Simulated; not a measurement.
# Spin-resolved bands of FeNi₃

Awaruite (FeNi₃) in the cubic space group Pm3̄m; a = 3.545 Å. Its bands are unfolded onto a lattice whose cell is four times smaller. The run ends with a net moment of 4.8 μB a cell. Calculated with the PBE functional (a plane-wave cutoff of 420 eV and 10 × 10 × 10 k-points). Zero is the Fermi level.

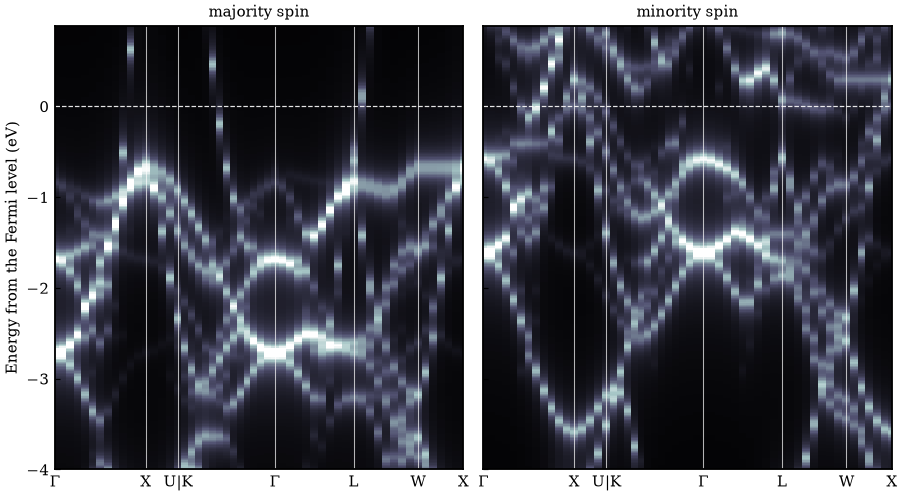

Both spins have states at or near the Fermi level along this path. The state was reached from one start with parallel moments; other magnetic orders weren't compared here. For this picture levels are drawn 120 meV wide (full width at half height); bright means much weight. Spin–orbit coupling is left out.

Run time: 33 s on 2 threads of Arm Neoverse V1, shared host (SCF, states at listed k-points, bands and DOS, PBE, spin-polarised, FeNi3, 4 atoms, k-mesh 10×10×10, cutoff 420 eV, dense mesh 14×14×14).
